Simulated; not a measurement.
## Electronic structure of AlN in real space

The calculation's input:

```
crystal:
  lattice:
    - [3.3014407767, 0.0, 0.0]
    - [-1.6507203884, 2.8591315817, 0.0]
    - [0.0, 0.0, 4.1400037194]
  atoms:
    - { symbol: Al, position: [0.3333333333, 0.6666666667, 0.75] }
    - { symbol: Al, position: [0.6666666667, 0.3333333333, 0.25] }
    - { symbol: "N", position: [0.3333333333, 0.6666666667, 0.25] }
    - { symbol: "N", position: [0.6666666667, 0.3333333333, 0.75] }
basis:
  ecutwfc: 520.0
kpoints:
  mp_grid: { grid: [9, 9, 6] }
hamiltonian:
  xc: pbesol
  pseudopotentials: { kind: paw, paw: { folder: soft_1 } }
scf:
  occupations: { method: gaussian, width: 0.05 }
output:
  forces: true
  stress: true
  eigenvalues: true
  write_density: true
  write_potential: true
  elf: true
  volumetric_format: npy
```

Run with:

```sh
dft run input.yaml --threads 1 --pin off --max-ram 2048MiB --backend cpu --events-out ev --progress --plain --runs-dir out
```

Below, planes, directions and counts refer to the conventional cell (a = 3.30 Å, b = 3.30 Å, c = 4.14 Å, α = 90.00°, β = 90.00°, γ = 120.00°).

Space group P6₃/mmc; a structure from a database of computed crystals, not necessarily the ambient phase; PAW files of the earlier set (soft_1).

All numbers below come from DFT PBEsol, scalar-relativistic, plane waves, PAW.

In a PAW calculation such maps are meaningful between the atoms, not at the nuclei.

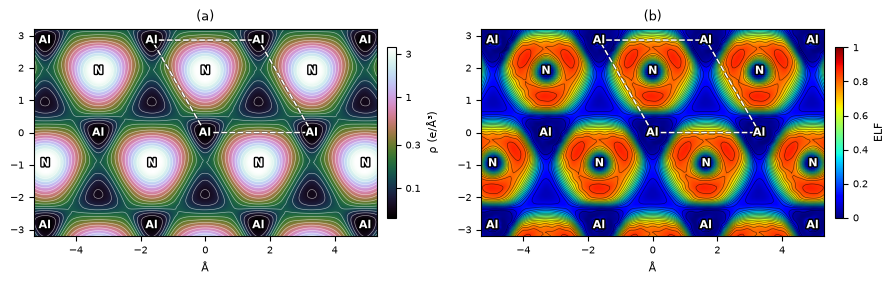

Figure 1. (a) valence pseudo-density; (b) electron localisation function on the (001) plane of the conventional cell.

**What does the map show?**

Atoms in the plane: Al and N. Al–N (1.91 Å): the density is about 0.65 e/Å³ at the midpoint; the ELF peaks at about 0.85 in the valence shell of N, 0.8 Å from its nucleus, and is about 0.85 at the midpoint. Between the atoms the lowest density in this plane is 0.06 e/Å³.

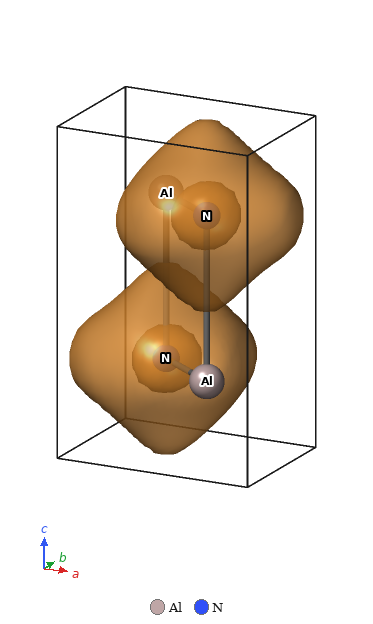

Figure 2. Isosurface of the electron localisation function at 0.65 (orange), seen slightly off an axis. Only the valence region is drawn (cores and ρ < 0.01 e/Å³ removed). Sticks mark near contacts.

**Identify the bonds, lone pairs and shells in this picture.**

The ELF exceeds this value in two regions on N in which the atom's valence shell and bonds are merged, counted in one cell of 4 atoms. Regions shared between cells count once. Along the contacts the grid gives the following. Al–N (2.07 Å): the ELF peaks at about 0.85 in the valence shell of N, 0.8 Å from its nucleus, and is about 0.75 at the midpoint.

**Does the calculation make it a metal, or give it a gap?**

It is gapped, with a Kohn–Sham gap of 3.3 eV on the k-point mesh, an upper bound to the gap of this method.

Cost: the PBEsol single point behind this (4 atoms in its input) needed 0.83 s on one thread of AMD EPYC 9R45 (Zen 5), with a peak memory of 0.38 GiB. The host was shared with other jobs. The program was a development build.
